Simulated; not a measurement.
# C3H12AlN: a spread of methods and bases, part 2 of 2

Gaussian basis; the settings change from run to run.

### 6 wB97/cc-pVDZ

This run has a point charge of 1.00 e beside it.

Contents of in.yaml:

```yaml
crystal:
  periodic: [false, false, false]
  atoms:
    - {symbol: C, position_ang: [-0.400214, 0.337272, -1.422141]}
    - {symbol: N, position_ang: [0.091107, -0.040811, -0.092565]}
    - {symbol: C, position_ang: [1.372655, 0.619582, 0.178848]}
    - {symbol: C, position_ang: [0.245611, -1.497136, -0.006589]}
    - {symbol: Al, position_ang: [-1.276308, 0.564004, 1.314652]}
    - {symbol: H, position_ang: [-0.533403, 1.418464, -1.461684]}
    - {symbol: H, position_ang: [0.308796, 0.027635, -2.198643]}
    - {symbol: H, position_ang: [-1.363899, -0.140844, -1.598204]}
    - {symbol: H, position_ang: [1.711496, 0.348786, 1.178911]}
    - {symbol: H, position_ang: [1.236085, 1.700231, 0.136146]}
    - {symbol: H, position_ang: [2.126746, 0.317107, -0.556948]}
    - {symbol: H, position_ang: [0.586453, -1.763672, 0.993941]}
    - {symbol: H, position_ang: [0.971398, -1.853142, -0.746881]}
    - {symbol: H, position_ang: [-0.719105, -1.971965, -0.185852]}
    - {symbol: H, position_ang: [-1.275886, 2.145312, 1.035027]}
    - {symbol: H, position_ang: [-2.559999, -0.266697, 0.823943]}
    - {symbol: H, position_ang: [-0.540329, 0.055472, 2.648239]}
basis:
  gaussian: {orbitals: cc-pVDZ, point_charges: [{charge: 1.00, position_ang: [6.174, 0.271, -0.652]}]}
hamiltonian: {xc: {name: wB97}}
```

On the command line:

```bash
$ dft run in.yaml --threads 4 --pin off --events-out ev --progress --plain --max-ram 11315MiB
```

The log of the run, cut to the lines that bear on the results:

```text
Functional definition: wB97
  name "wB97"
  cite "Chai & Head-Gordon, J. Chem. Phys. 128, 084106 (2008) doi:10.1063/1.2834918"
  cite "Becke, J. Chem. Phys. 107, 8554 (1997) doi:10.1063/1.475007"
[...]
  # The coefficients of nought are those of the uniform gas.
[...]
      + integral(e_c_pw_opposite_spin*poly(b97_u_opposite, 1, cos1, cos2, cos3, cos4))
1687 factors; their error is unknown
586 factors; integrals over basis functions are off by at most 2.1e-5 eV
[...]
mean field -11392.48235014 eV, -418.6660042657 hartree, gradient 1.8e-5 eV, S^2 0.000000; 0 other end points of the search recorded, 0 dependent functions left out
reference -11392.48233769 eV, -418.6660038082 hartree; 25, 25 occupied and 109, 109 virtual orbitals, 1687 factors
Total energy: -11392.48233769 eV, -418.6660038082 hartree
```

Wall time 3.7 s (4 threads of Arm Neoverse V2, shared host); peak memory 0.34 GiB.

### 7 B3LYP/def2-SVP

in.yaml, as its differences from that of step 6:

```diff
@@ -21,3 +21,3 @@
 basis:
-  gaussian: {orbitals: cc-pVDZ, point_charges: [{charge: 1.00, position_ang: [6.174, 0.271, -0.652]}]}
-hamiltonian: {xc: {name: wB97}}
+  gaussian: {orbitals: def2-SVP}
+hamiltonian: {xc: {name: B3LYP}}
```

Same command.

The log of the run, cut to the lines that bear on the results:

```text
Functional definition: B3LYP
  name "B3LYP"
  cite "Stephens, Devlin, Chabalowski & Frisch, J. Phys. Chem. 98, 11623 (1994) doi:10.1021/j100096a001"
  cite "Becke, Phys. Rev. A 38, 3098 (1988) doi:10.1103/PhysRevA.38.3098"
  cite "Lee, Yang & Parr, Phys. Rev. B 37, 785 (1988) doi:10.1103/PhysRevB.37.785"
  cite "Vosko, Wilk & Nusair, Can. J. Phys. 58, 1200 (1980) doi:10.1139/p80-159"
[...]
1568 factors; their error is unknown
[...]
mean field -11388.93906840 eV, -418.5357910635 hartree, gradient 1.4e-5 eV, S^2 0.000000; 0 other end points of the search recorded, 0 dependent functions left out
reference -11388.93935333 eV, -418.5358015347 hartree; 25, 25 occupied and 109, 109 virtual orbitals, 1568 factors
Total energy: -11388.93935333 eV, -418.5358015347 hartree
```

It took 1.4 s on 4 threads of Arm Neoverse V2, shared host; peak memory 0.27 GiB.

### 8 PBE0-DH/def2-TZVP

Options: unrestricted orbitals, atoms shaken by 0.08 Å.

Contents of in.yaml:

```yaml
crystal:
  periodic: [false, false, false]
  atoms:
    - {symbol: C, position_ang: [-0.392393, 0.259986, -1.490068]}
    - {symbol: N, position_ang: [0.124859, 0.117621, -0.093307]}
    - {symbol: C, position_ang: [1.366900, 0.781405, 0.042971]}
    - {symbol: C, position_ang: [0.343119, -1.385608, -0.021533]}
    - {symbol: Al, position_ang: [-1.371374, 0.534130, 1.285278]}
    - {symbol: H, position_ang: [-0.467887, 1.446794, -1.459502]}
    - {symbol: H, position_ang: [0.329096, 0.028978, -2.219728]}
    - {symbol: H, position_ang: [-1.432180, -0.160730, -1.548207]}
    - {symbol: H, position_ang: [1.665183, 0.431391, 1.055621]}
    - {symbol: H, position_ang: [1.203102, 1.677108, -0.066787]}
    - {symbol: H, position_ang: [2.054203, 0.287488, -0.550047]}
    - {symbol: H, position_ang: [0.660798, -1.775677, 0.998575]}
    - {symbol: H, position_ang: [0.913438, -1.858497, -0.722066]}
    - {symbol: H, position_ang: [-0.883276, -1.853383, -0.083750]}
    - {symbol: H, position_ang: [-1.305868, 2.067376, 1.024406]}
    - {symbol: H, position_ang: [-2.611021, -0.203647, 0.924830]}
    - {symbol: H, position_ang: [-0.511272, 0.042522, 2.618168]}
basis:
  gaussian: {orbitals: def2-TZVP}
magnetization: {spin_polarized: true, initial_magnetization: 0}
hamiltonian: {xc: {name: PBE0-DH}}
output: {forces: true}
```

Same command.

The log of the run, cut to the lines that bear on the results:

```text
Functional definition: PBE0-DH
  name "PBE0-DH"
  cite "Brémond & Adamo, J. Chem. Phys. 135, 024106 (2011) doi:10.1063/1.3604569"
  cite "Perdew, Burke & Ernzerhof, Phys. Rev. Lett. 77, 3865 (1996) doi:10.1103/PhysRevLett.77.3865"
[...]
1623 factors; integrals over basis functions are off by at most 1.2e-3 eV
[...]
mean field -11380.06397580 eV, -418.2096374264 hartree, gradient 2.9e-6 eV, S^2 0.000000; 0 other end points of the search recorded, 0 dependent functions left out
9 core orbitals not correlated: weight in the atoms' cores, before any rotation towards them, 1.000 or more for the frozen orbitals, at most 0.000 for the correlated occupied ones
reference -11380.06400176 eV, -418.2096383803 hartree; 16, 16 occupied and 208, 208 virtual orbitals, 1623 factors
second order -27.86361687 eV of doubles, -0.00000000 eV of singles
[...]
Atom 7 at    -1.432180    -0.160730    -1.548207 Å, force     1.371871     0.243280    -0.333244 eV/Å
Atom 8 at     1.665183     0.431391     1.055621 Å, force     0.196605     1.295063    -0.269082 eV/Å
Atom 9 at     1.203102     1.677108    -0.066787 Å, force    -0.767324     9.602461    -1.010281 eV/Å
Atom 10 at     2.054203     0.287488    -0.550047 Å, force     1.685986    -0.212483    -1.885603 eV/Å
Atom 11 at     0.660798    -1.775677     0.998575 Å, force    -0.225188     1.058979    -1.141449 eV/Å
Atom 12 at     0.913438    -1.858497    -0.722066 Å, force     1.618929    -0.597902    -2.424247 eV/Å
Atom 13 at    -0.883276    -1.853383    -0.083750 Å, force     3.928541     1.192414    -0.034206 eV/Å
Atom 14 at    -1.305868     2.067376     1.024406 Å, force    -0.151179     0.699953    -0.068660 eV/Å
Atom 15 at    -2.611021    -0.203647     0.924830 Å, force    -1.311717    -0.955679    -0.599109 eV/Å
Atom 16 at    -0.511272     0.042522     2.618168 Å, force    -0.398880     0.099107    -0.457404 eV/Å
Dipole moment:     0.672027    -0.361528    -0.816767 e Å
```

It took 24 s on 4 threads of Arm Neoverse V2, shared host; peak memory 1.2 GiB.

Largest force 10.289 eV/Å, dipole 5.37 D, ⟨S²⟩ 0.000.

### 9 revPBE0/ANO-RCC-VTZP

Options: relativity set to scalar, high accuracy.

Contents of in.yaml:

```yaml
crystal:
  periodic: [false, false, false]
  atoms:
    - {symbol: C, position_ang: [-0.400214, 0.337272, -1.422141]}
    - {symbol: N, position_ang: [0.091107, -0.040811, -0.092565]}
    - {symbol: C, position_ang: [1.372655, 0.619582, 0.178848]}
    - {symbol: C, position_ang: [0.245611, -1.497136, -0.006589]}
    - {symbol: Al, position_ang: [-1.276308, 0.564004, 1.314652]}
    - {symbol: H, position_ang: [-0.533403, 1.418464, -1.461684]}
    - {symbol: H, position_ang: [0.308796, 0.027635, -2.198643]}
    - {symbol: H, position_ang: [-1.363899, -0.140844, -1.598204]}
    - {symbol: H, position_ang: [1.711496, 0.348786, 1.178911]}
    - {symbol: H, position_ang: [1.236085, 1.700231, 0.136146]}
    - {symbol: H, position_ang: [2.126746, 0.317107, -0.556948]}
    - {symbol: H, position_ang: [0.586453, -1.763672, 0.993941]}
    - {symbol: H, position_ang: [0.971398, -1.853142, -0.746881]}
    - {symbol: H, position_ang: [-0.719105, -1.971965, -0.185852]}
    - {symbol: H, position_ang: [-1.275886, 2.145312, 1.035027]}
    - {symbol: H, position_ang: [-2.559999, -0.266697, 0.823943]}
    - {symbol: H, position_ang: [-0.540329, 0.055472, 2.648239]}
basis:
  gaussian: {orbitals: ANO-RCC-VTZP}
hamiltonian: {xc: {name: revPBE0}, pseudopotentials: {relativity: scalar}}
accuracy: high
```

Same command.

The log of the run, cut to the lines that bear on the results:

```text
Functional definition: revPBE0
  name "revPBE0"
  cite "Zhang & Yang, Phys. Rev. Lett. 80, 890 (1998) doi:10.1103/PhysRevLett.80.890"
  cite "Adamo & Barone, J. Chem. Phys. 110, 6158 (1999) doi:10.1063/1.478522"
  cite "Perdew, Burke & Ernzerhof, Phys. Rev. Lett. 77, 3865 (1996) doi:10.1103/PhysRevLett.77.3865"
[...]
6269 factors; integrals over basis functions are off by at most 3.3e-9 eV
[...]
mean field -11406.61757227 eV, -419.1854640978 hartree, gradient 5.5e-8 eV, S^2 0.000000; 0 other end points of the search recorded, 0 dependent functions left out
reference -11406.61757921 eV, -419.1854643529 hartree; 25, 25 occupied and 297, 297 virtual orbitals, 6269 factors
Total energy: -11406.61757921 eV, -419.1854643529 hartree
Relativity: scalar
```

Wall time 1.7 min (4 threads of Arm Neoverse V2, shared host); peak memory 4.5 GiB.

### 10 B3LYP5/6-31++G**

in.yaml, as its differences from that of step 9:

```diff
@@ -21,4 +21,4 @@
 basis:
-  gaussian: {orbitals: ANO-RCC-VTZP}
-hamiltonian: {xc: {name: revPBE0}, pseudopotentials: {relativity: scalar}}
-accuracy: high
+  gaussian: {orbitals: "6-31++G**"}
+hamiltonian: {xc: {name: B3LYP5}}
+output: {forces: true}
```

Same command.

The log of the run, cut to the lines that bear on the results:

```text
Functional definition: B3LYP5
  name "B3LYP5"
  cite "Stephens, Devlin, Chabalowski & Frisch, J. Phys. Chem. 98, 11623 (1994) doi:10.1021/j100096a001"
  cite "Becke, Phys. Rev. A 38, 3098 (1988) doi:10.1103/PhysRevA.38.3098"
  cite "Lee, Yang & Parr, Phys. Rev. B 37, 785 (1988) doi:10.1103/PhysRevB.37.785"
  cite "Vosko, Wilk & Nusair, Can. J. Phys. 58, 1200 (1980) doi:10.1139/p80-159"
[...]
1542 factors; integrals over basis functions are off by at most 1.3e-3 eV
[...]
mean field -11389.64856054 eV, -418.5618644187 hartree, gradient 1.1e-5 eV, S^2 0.000000; 0 other end points of the search recorded, 0 dependent functions left out
[...]
reference -11389.64893339 eV, -418.5618781208 hartree; 25, 25 occupied and 146, 146 virtual orbitals, 1542 factors
Total energy: -11389.64893339 eV, -418.5618781208 hartree
[...]
Atom 7 at    -1.363899    -0.140844    -1.598204 Å, force    -0.068511    -0.022666    -0.042505 eV/Å
Atom 8 at     1.711496     0.348786     1.178911 Å, force     0.051651    -0.003444     0.065918 eV/Å
Atom 9 at     1.236085     1.700231     0.136146 Å, force     0.022133     0.080786     0.000860 eV/Å
Atom 10 at     2.126746     0.317107    -0.556948 Å, force     0.086480    -0.012563    -0.055676 eV/Å
Atom 11 at     0.586453    -1.763672     0.993941 Å, force     0.027071    -0.049624     0.061824 eV/Å
Atom 12 at     0.971398    -1.853142    -0.746881 Å, force     0.062882    -0.056868    -0.059587 eV/Å
Atom 13 at    -0.719105    -1.971965    -0.185852 Å, force    -0.054292    -0.062715    -0.011669 eV/Å
Atom 14 at    -1.275886     2.145312     1.035027 Å, force    -0.014463    -0.004927     0.016885 eV/Å
Atom 15 at    -2.559999    -0.266697     0.823943 Å, force    -0.005266     0.012341     0.018371 eV/Å
Atom 16 at    -0.540329     0.055472     2.648239 Å, force    -0.019754     0.010041     0.005370 eV/Å
Dipole moment:     0.730546    -0.323124    -0.751823 e Å
```

It took 3.3 s on 4 threads of Arm Neoverse V2, shared host; peak memory 0.47 GiB.

Largest force 0.443 eV/Å, dipole 5.27 D.

### 11 The runs in one table

```tsv
level	charge	multiplicity	geometry	functions	energy (eV)	time
r2SCAN/pcseg-2	0	1	shaken	322	-11387.123	33 s
r2SCAN0/ANO-RCC-VTZP	0	1	shaken, point charge	322	-11404.301	13 s
CCSDT/STO-3G	0	3	relaxed, point charge	41	-11208.084	2.8 min
B2GP-PLYP/cc-pVTZ	-1	2	relaxed	322	-11384.008	62 s
wB97/cc-pVDZ	0	1	relaxed, point charge	134	-11392.482	3.7 s
B3LYP/def2-SVP	0	1	relaxed	134	-11388.939	1.4 s
PBE0-DH/def2-TZVP	0	1	shaken	233	-11383.547	24 s
revPBE0/ANO-RCC-VTZP	0	1	relaxed	322	-11406.618	1.7 min
B3LYP5/6-31++G**	0	1	relaxed	171	-11389.649	3.3 s
```

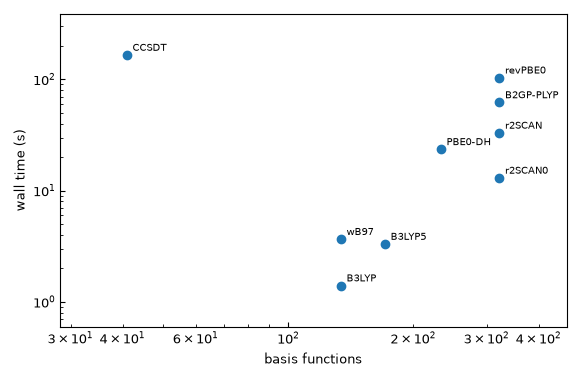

Wall time against the number of basis functions (shared host).

### 12 Results

This closing draws on all 2 parts.

| quantity | value |
| --- | --- |
| runs | 9 |
| quickest | B3LYP/def2-SVP, 1.4 s |
| slowest | CCSDT/STO-3G, 2.8 min |
| spread of total energies, same state and geometry | 17.7 eV |

**Reading.** CCSDT/STO-3G took 118 times as long as B3LYP/def2-SVP. The jobs differ in tasks and options as well as level. The totals spread over 18 eV; they can't be compared across methods or bases. Some of these runs are scalar-relativistic and others not, which shifts the totals of all-electron atoms past neon by several eV an atom and more; core potentials, where a basis has them, take the core out of the total altogether. At the PBE0-D4/def2-TZVP geometry and in the same state, the sound runs without point charges leave forces up to 0.44 eV/Å (B3LYP5/6-31++G**), against 10.3 eV/Å where the atoms were moved.
